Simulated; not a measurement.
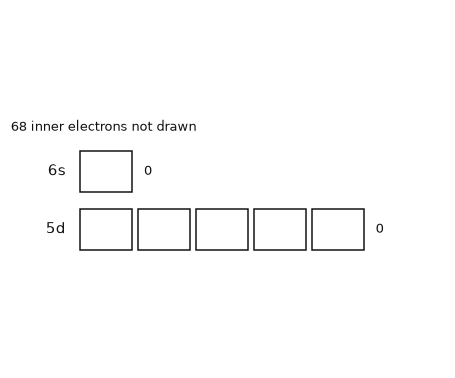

Fig. 1: The outer shells as the input fills them: a box for each of the 2l + 1 orbitals, shaded by the share of the shell that is filled, with the electron count at the right.

# Atomic calculation for Yb²⁺

The ytterbium ion Yb²⁺ in the configuration [Xe] 4f14. Computed at this level: Dirac Kohn-Sham, BLYP, spin-unpolarised, spherical densities, point nucleus (the in-house radial solver).

**The input**
```
Z 70
configuration [Xe] 4f14 6s0 5d0
relativity Dirac
functional b88,lyp
spin unpolarised
j_filling average
nucleus point
c 137.035999084
```

Energies in input and log are in hartree, lengths in bohr.

Hardware: 1 CPU thread, shared host.

**Log**
```
1s1/2   1   2.0000       -2248.69150692
2s1/2   1   2.0000        -381.19628338
2p1/2   1   2.0000        -363.59878632
2p3/2   1   4.0000        -325.10458809
3s1/2   1   2.0000         -86.31995722
3p1/2   1   2.0000         -78.56108171
3p3/2   1   4.0000         -70.39111569
3d3/2   1   4.0000         -57.19579613
3d5/2   1   6.0000         -55.41078239
4s1/2   1   2.0000         -17.40208225
4p1/2   1   2.0000         -14.26442030
4p3/2   1   4.0000         -12.41394097
4d3/2   1   4.0000          -7.25755195
4d5/2   1   6.0000          -6.92084505
4f5/2   1   6.0000          -0.67051610
4f7/2   1   8.0000          -0.62201527
5s1/2   1   2.0000          -2.55348133
5p1/2   1   2.0000          -1.70572531
5p3/2   1   4.0000          -1.48005488
6s1/2   1   0.0000          -0.57114067
5d3/2   1   0.0000          -0.50355667
5d5/2   1   0.0000          -0.49020781
Etot -14076.161156591434
Ekin 15642.003910552494
Encl -34922.11542622952
Eh 5499.179073750885
Exc -295.22871466529466
err 2.2668194391264706e-09
it 18
```

**Orbitals**

```csv
orbital,occupation,energy (eV),⟨r⟩ (bohr),outer maximum (bohr)
1s,2,−61190.0,0.01966,0.0124
2s,2,−10372.9,0.08274,0.0708
2p1/2,2,−9894.0,0.06871,0.0530
2p3/2,4,−8846.5,0.07622,0.0594
3s,2,−2348.9,0.2162,0.200
3p1/2,2,−2137.8,0.2061,0.187
3p3/2,4,−1915.4,0.2201,0.201
3d3/2,4,−1556.4,0.1935,0.158
3d5/2,6,−1507.8,0.1978,0.162
4s,2,−473.535,0.4878,0.455
4p1/2,2,−388.155,0.4956,0.457
4p3/2,4,−337.801,0.5281,0.485
4d3/2,4,−197.488,0.5535,0.486
4d5/2,6,−188.326,0.5651,0.495
5s,2,−69.484,1.208,1.07
5p1/2,2,−46.415,1.364,1.17
5p3/2,4,−40.274,1.479,1.26
4f5/2,6,−18.246,0.7707,0.480
4f7/2,8,−16.926,0.7918,0.486
6s,0,−15.542,3.231,2.90
5d3/2,0,−13.702,2.418,1.85
5d5/2,0,−13.339,2.484,1.91
```

**Slater integrals of the outer shells (hartree)**

```tsv
integral	value
F0(4f7/2,4f7/2)	1.2030
F2(4f7/2,4f7/2)	0.5532
F4(4f7/2,4f7/2)	0.3438
F6(4f7/2,4f7/2)	0.2464
F0(4f7/2,4f5/2)	1.2171
F2(4f7/2,4f5/2)	0.5607
F4(4f7/2,4f5/2)	0.3486
F6(4f7/2,4f5/2)	0.2500
G0(4f7/2,4f5/2)	1.2128
G2(4f7/2,4f5/2)	0.5591
G4(4f7/2,4f5/2)	0.3477
G6(4f7/2,4f5/2)	0.2493
F0(4f7/2,5p3/2)	0.7343
F2(4f7/2,5p3/2)	0.2424
```

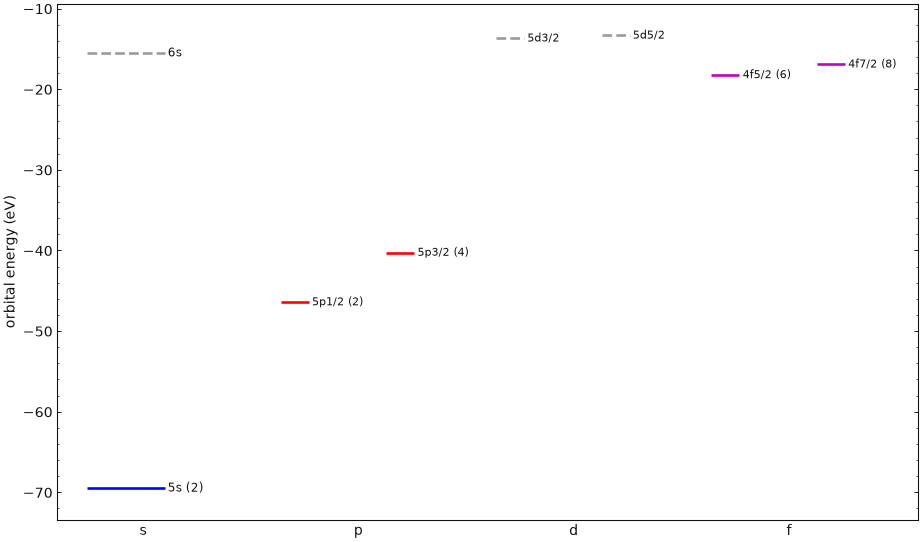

Fig. 2: The outer levels are drawn by angular momentum (occupations in brackets, the lower j at the left of each column, empty levels dashed). The highest occupied level is 4f7/2 at −16.9 eV. From the top down the occupied levels run 4f7/2 (−16.9 eV), 4f5/2 (−18.2 eV), 5p3/2 (−40.3 eV), 5p1/2 (−46.4 eV), 5s (−69.5 eV). The lowest empty level drawn is 6s at −15.5 eV. Spin-orbit splittings: 5d 0.363 eV, 4f 1.32 eV, 5p 6.14 eV.

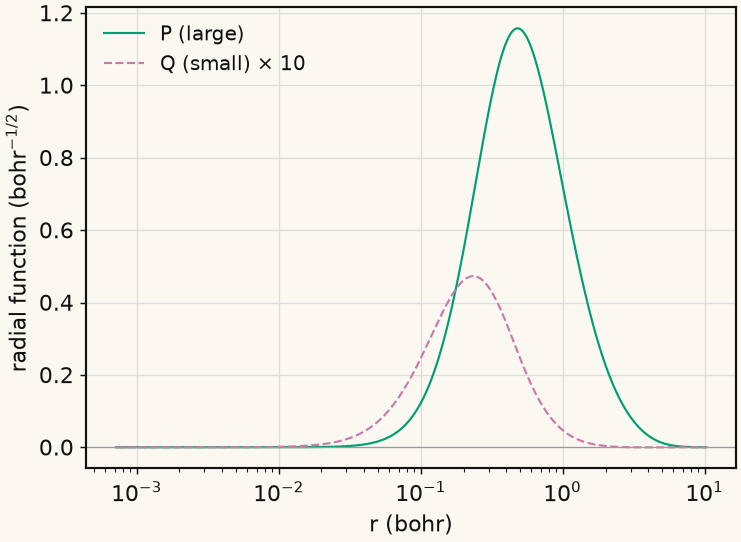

Fig. 3: The large and small radial components of the 4f5/2 spinor. The spinor has κ = 3: the large component has l = 3 and 0 radial nodes, the small one has l = 2. The small component carries 0.071 % of the norm; ⟨r⟩ = 0.771 bohr and the eigenvalue is −18.2 eV.

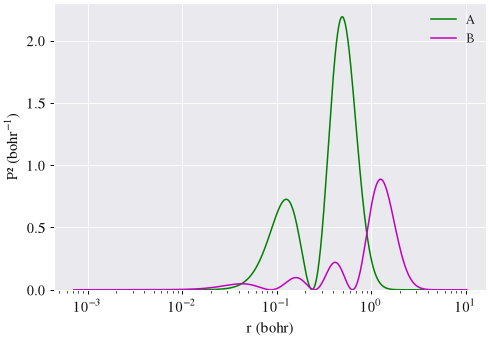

Fig. 4: The radial probability densities P² (large components) of 4d5/2 and 5p3/2. A is 4d5/2; B is 5p3/2. 4d5/2: outer maximum at 0.495 bohr, ⟨r⟩ = 0.565 bohr, 1 node, eigenvalue −188.3 eV; 5p3/2: outer maximum at 1.26 bohr, ⟨r⟩ = 1.48 bohr, 3 nodes, eigenvalue −40.3 eV.

**Key numbers**

| quantity | value |
| --- | --- |
| outcome | converged |
| total energy | −14076.1612 hartree |
| kinetic energy | 15642.0039 hartree |
| electron–nucleus energy | −34922.1154 hartree |
| Hartree energy | 5499.1791 hartree |
| exchange–correlation energy | −295.228715 hartree |
| radius at density 0.001 e/bohr³ | 3.32 bohr |
| SCF iterations | 18 |

Run time: the run behind this took 0.27 s on one thread (processor not recorded).
